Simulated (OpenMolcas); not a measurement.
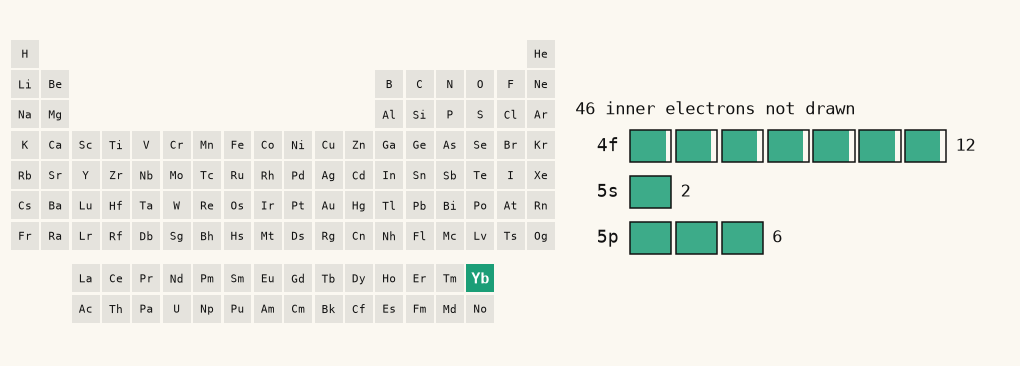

Fig. 1: Left, the place of ytterbium in the periodic table; right, the outer shells of the leading configuration of the lowest level: a box for each of the 2l + 1 orbitals, shaded by the share of the shell that is filled, with the electron count at the right.

## Yb⁴⁺: multiconfigurational calculation

- system: Yb⁴⁺.
- method: state-averaged SS-CASPT2, IPEA shift 0, sigma1 shift 0.05 hartree, closed shells 5s 5p correlated, active space 12 electrons in the shell 4f, basis ANO-R1, X2C scalar Hamiltonian, spin-orbit coupling by RASSI with atomic mean-field integrals (OpenMolcas)

Input:
```
&GATEWAY
Coord
1

Yb 0.0 0.0 0.0
Basis=ANO-R1
Group=XYZ
NoMove
AngMom=0.0 0.0 0.0
AMFI
&SEWARD
&RASSCF
FileOrb=start.orb
Symmetry=1
Spin=3
nActEl=12 0 0
Inactive=15 12
Ras2=0 7
CIRoot=21 21 1
SDav=21
CIMx=300
Iter=120 100
PrWF=0.3
OrbListing=Nothing
MaxOrb=0
Atom
>>> COPY $Project.JobIph JOB001
&RASSCF
FileOrb=start.orb
Symmetry=1
Spin=1
nActEl=12 0 0
Inactive=15 12
Ras2=0 7
CIRoot=28 28 1
SDav=28
CIMx=300
Iter=120 100
PrWF=0.3
OrbListing=Nothing
MaxOrb=0
Atom
CIOnly
>>> COPY $Project.JobIph JOB002
&RASSI
NrOfJobIphs=2 18 14
1 2 3 4 5 6 7 8 9 10 11 12 13 14 15 16 17 18
1 2 3 4 5 6 7 8 9 10 11 12 13 14
IphNames
JOB001
JOB002
EJob
SpinOrbit
DIPRint=1.0
SOCoupling=1000.0
Subsets=2
MEES
Property=10
'ANGMOM' 1 'ANGMOM' 2 'ANGMOM' 3 'MLTPL  1' 1 'MLTPL  1' 2 'MLTPL  1' 3
'AMFI' 1 'AMFI' 2 'AMFI' 3 'MLTPL  2' 6
SOProperty=3
'ANGMOM' 1 'ANGMOM' 2 'ANGMOM' 3
>>> COPY JOB001 $Project.JobIph
&CASPT2
Multistate=18 1 2 3 4 5 6 7 8 9 10 11 12 13 14 15 16 17 18
Frozen=14 9
IPEA=0.0
Sig1=0.05
MaxIter=60
WThr=0.0 0.3 0.05
PrWF=0.5
NoMix
>>> COPY JOB002 $Project.JobIph
&CASPT2
Multistate=14 1 2 3 4 5 6 7 8 9 10 11 12 13 14
Frozen=14 9
IPEA=0.0
Sig1=0.05
MaxIter=60
WThr=0.0 0.3 0.05
PrWF=0.5
NoMix
```

The file start.orb holds starting orbitals from an earlier step. A driver script formed the levels outside the program, from RASSI's spin-orbit matrix and the CASPT2 energies (for multi-state variants, the effective Hamiltonian), averaged over the components of each term or state. The log and the time are those of the CASPT2 step.

Hardware: 1 CPU thread, shared host.

Launched with:
```bash
OMP_NUM_THREADS=1 MOLCAS_MEM=2252 MOLCAS_PROJECT=a pymolcas a.inp > a.log  # once for each step of the input, in one work folder
```

Log (extracts):
```
--- CASPT2 ---
Orbital specifications:
      -----------------------

      Symmetry species                           1   2
                                                ag  au
      Frozen orbitals                           14   9
      Inactive orbitals                          1   3
      Active orbitals                            0   7
      Secondary orbitals                         7  10
      Deleted orbitals                           0   0
      Number of basis functions                 22  29
Type of calculation                        MS-CASPT2
      Fock operator                              state-specific
      IPEA shift                                 0.00
      Real shift                                 0.00
      Imaginary shift                            0.00
      Sigma^1 regularizer                        0.05
      The input orbitals will be transformed to quasi-canonical
Reference energy:      -14051.7272377785
      E2 (Non-variational):      -0.3948843733
      Shift correction:          -0.0000000035
      E2 (Variational):          -0.3948843768
      Total energy:          -14052.1221221553
      Residual norm:              0.0000001172
      Reference weight:           0.93446
      Contributions to the CASPT2 correlation energy
      Active & Virtual Only:         -0.2335427939
      One Inactive Excited:          -0.0424855875
      Two Inactive Excited:          -0.1188559919
Reference energy:      -14051.7272377785
      E2 (Non-variational):      -0.3948556252
      Shift correction:          -0.0000000040
      E2 (Variational):          -0.3948556292
      Total energy:          -14052.1220934077
      Residual norm:              0.0000001026
      Reference weight:           0.93447
      Contributions to the CASPT2 correlation energy
      Active & Virtual Only:         -0.2335076974
      One Inactive Excited:          -0.0424855901
      Two Inactive Excited:          -0.1188623377
::    CASPT2 Root  1     Total energy: -14052.12212216
::    CASPT2 Root  2     Total energy: -14052.12209341
::    CASPT2 Root  3     Total energy: -14052.12209341
::    CASPT2 Root  4     Total energy: -14052.12216645
::    CASPT2 Root  5     Total energy: -14052.12204528
::    CASPT2 Root  6     Total energy: -14052.12211261
::    CASPT2 Root  7     Total energy: -14052.12210313
::    CASPT2 Root  8     Total energy: -14052.12212669
::    CASPT2 Root  9     Total energy: -14052.12208332
::    CASPT2 Root 10     Total energy: -14052.12212254
::    CASPT2 Root 11     Total energy: -14052.12212825
::    CASPT2 Root 12     Total energy: -14052.08719302
::    CASPT2 Root 13     Total energy: -14052.08718195
::    CASPT2 Root 14     Total energy: -14052.08720042
::    CASPT2 Root 15     Total energy: -14052.08721579
::    CASPT2 Root 16     Total energy: -14052.08720310
::    CASPT2 Root 17     Total energy: -14052.08720117
::    CASPT2 Root 18     Total energy: -14052.08717454
::    MS-CASPT2 Root  1     Total energy: -14052.12255068
::    MS-CASPT2 Root  2     Total energy: -14052.12237043
::    MS-CASPT2 Root  3     Total energy: -14052.12234936
::    MS-CASPT2 Root  4     Total energy: -14052.12218472
::    MS-CASPT2 Root  5     Total energy: -14052.12214290
::    MS-CASPT2 Root  6     Total energy: -14052.12210276
::    MS-CASPT2 Root  7     Total energy: -14052.12208192
::    MS-CASPT2 Root  8     Total energy: -14052.12192832
::    MS-CASPT2 Root  9     Total energy: -14052.12189133
::    MS-CASPT2 Root 10     Total energy: -14052.12181397
::    MS-CASPT2 Root 11     Total energy: -14052.12178803
::    MS-CASPT2 Root 12     Total energy: -14052.08721566
--- CASPT2 ---
Orbital specifications:
      -----------------------

      Symmetry species                           1   2
                                                ag  au
      Frozen orbitals                           14   9
      Inactive orbitals                          1   3
      Active orbitals                            0   7
      Secondary orbitals                         7  10
      Deleted orbitals                           0   0
      Number of basis functions                 22  29
Type of calculation                        MS-CASPT2
      Fock operator                              state-specific
      IPEA shift                                 0.00
      Real shift                                 0.00
      Imaginary shift                            0.00
      Sigma^1 regularizer                        0.05
      The input orbitals will be transformed to quasi-canonical
Reference energy:      -14051.6824524991
      E2 (Non-variational):      -0.3933882623
      Shift correction:          -0.0000000102
      E2 (Variational):          -0.3933882725
      Total energy:          -14052.0758407716
      Residual norm:              0.0000003298
      Reference weight:           0.93460
      Contributions to the CASPT2 correlation energy
      Active & Virtual Only:         -0.2322832781
      One Inactive Excited:          -0.0422503107
      Two Inactive Excited:          -0.1188546735
Reference energy:      -14051.6824524990
      E2 (Non-variational):      -0.3936217620
      Shift correction:          -0.0000000096
      E2 (Variational):          -0.3936217716
      Total energy:          -14052.0760742707
      Residual norm:              0.0000003350
      Reference weight:           0.93450
      Contributions to the CASPT2 correlation energy
      Active & Virtual Only:         -0.2324618761
      One Inactive Excited:          -0.0423028542
      Two Inactive Excited:          -0.1188570317
::    CASPT2 Root  1     Total energy: -14052.07584077
::    CASPT2 Root  2     Total energy: -14052.07607427
::    CASPT2 Root  3     Total energy: -14052.07611703
::    CASPT2 Root  4     Total energy: -14052.07556753
::    CASPT2 Root  5     Total energy: -14052.07546086
::    CASPT2 Root  6     Total energy: -14052.07556425
::    CASPT2 Root  7     Total energy: -14052.07521214
::    CASPT2 Root  8     Total energy: -14052.07696867
::    CASPT2 Root  9     Total energy: -14052.07595874
::    CASPT2 Root 10     Total energy: -14051.99123436
::    CASPT2 Root 11     Total energy: -14051.99123345
::    CASPT2 Root 12     Total energy: -14051.99122312
::    CASPT2 Root 13     Total energy: -14051.99120591
::    CASPT2 Root 14     Total energy: -14051.99122703
::    MS-CASPT2 Root  1     Total energy: -14052.07707026
::    MS-CASPT2 Root  2     Total energy: -14052.07636216
::    MS-CASPT2 Root  3     Total energy: -14052.07627259
::    MS-CASPT2 Root  4     Total energy: -14052.07608753
::    MS-CASPT2 Root  5     Total energy: -14052.07570943
::    MS-CASPT2 Root  6     Total energy: -14052.07557593
::    MS-CASPT2 Root  7     Total energy: -14052.07543860
::    MS-CASPT2 Root  8     Total energy: -14052.07526690
::    MS-CASPT2 Root  9     Total energy: -14052.07498176
::    MS-CASPT2 Root 10     Total energy: -14051.99128516
::    MS-CASPT2 Root 11     Total energy: -14051.99127098
::    MS-CASPT2 Root 12     Total energy: -14051.99121400
::    MS-CASPT2 Root 13     Total energy: -14051.99120957
::    MS-CASPT2 Root 14     Total energy: -14051.99114330
```

Spin-orbit levels, grouped by J and assigned:

| Configuration | Level | E (cm⁻¹) | LS purity (%) | Landé g |
| --- | --- | --- | --- | --- |
| 4f¹² | ³H₆ | 0 | 100 | 1.167 |
| 4f¹² | ³F₄ | 6,475 | 61 | 1.135 |
| 4f¹² | ³H₅ | 9,712 | 100 | 1.033 |
| 4f¹² | ³H₄ | 15,020 | 58 | 0.957 |
| 4f¹² | ³F₃ | 17,380 | 100 | 1.084 |
| 4f¹² | ³F₂ | 18,750 | 84 | 0.720 |
| 4f¹² | ¹G₄ | 25,450 | 56 | 0.958 |

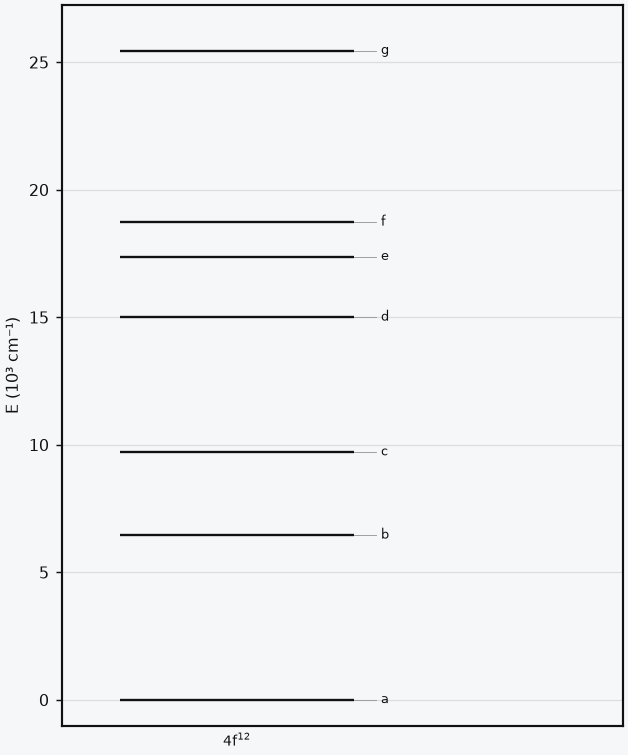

Fig. 2: The lowest computed levels of Yb⁴⁺ (ytterbium, Z = 70), 7 of them lettered. a: 4f¹² ³H₆ at 0; b: 4f¹² ³F₄ at 6,480 cm⁻¹; c: 4f¹² ³H₅ at 9,710 cm⁻¹; d: 4f¹² ³H₄ at 15,000 cm⁻¹; e: 4f¹² ³F₃ at 17,400 cm⁻¹; f: 4f¹² ³F₂ at 18,800 cm⁻¹; g: 4f¹² ¹G₄ at 25,500 cm⁻¹.

Results in brief:

```tsv
quantity	value
outcome	converged; degenerate states are split by up to 386 cm⁻¹
lowest level	4f¹² ³H₆
first excited level	4f¹² ³F₄, 6,475 cm⁻¹ (measured: 6,112)
energy of the lowest spin-free term	−14052.12211 hartree
energy of the lowest spin-orbit level	−14052.15899 hartree
CASPT2 correlation energy	−0.3949 hartree
largest spread among components of a term	385.5 cm⁻¹
lowest reference weight	0.932
wall time	8.7 s
```

Notes:

The components of ¹G, which symmetry makes degenerate, are split by 386 cm⁻¹ in CASPT2. This is an artefact; the levels of such states rest on averages and are uncertain by about as much. The run is of multi-state type; this report uses its single-state energies. Caveats: small basis contracted for the neutral atom, rough for a high charge; only configurations of the active space are included; spin-free states above about 37,000 cm⁻¹ are left out of the spin-orbit step.
